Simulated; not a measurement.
# How LiH expands on heating

LiH in the cubic space group Fm3̄m, a = 3.909 Å. Computed with LDA phonons in the quasi-harmonic approximation.

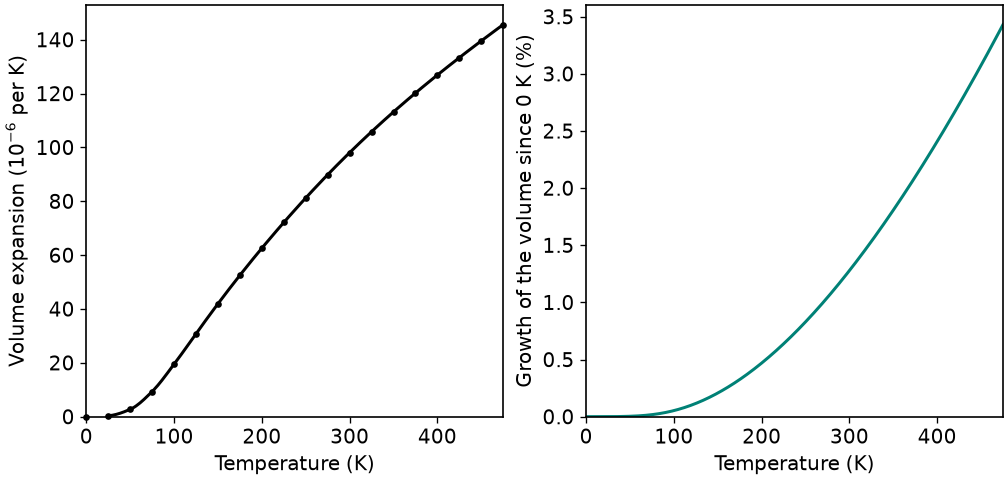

At 300 K the volume grows by 98.1 × 10⁻⁶ per kelvin, which is 32.7 × 10⁻⁶ for a length. From 0 to 475 K the volume grows by 3.43 % in all. The quasi-harmonic approximation behind this lets the phonons depend on the volume and on nothing else, which fails near melting.

Measured cost of this study's runs, whether or not they are used above (unnamed code, LDA, LiH, 2 atoms), all on 4 threads of Intel Xeon Platinum 8559C (Emerald Rapids), shared host:

| run | k-mesh | cutoff | q-mesh | runs | wall time |
| --- | --- | --- | --- | --- | --- |
| SCF | 8×8×8 | 420 eV | – | 1 | 1.4 s |
| cell relaxation | 10×10×10 | 420 eV | – | 2 | 0.9 to 1.7 s each |
| cell relaxation | 12×12×12 | 420 eV | – | 1 | 0.77 s |
| DFPT phonons and thermal expansion | 12×12×12 | 487.2 eV | 2×2×2 | 1 | 32 s |
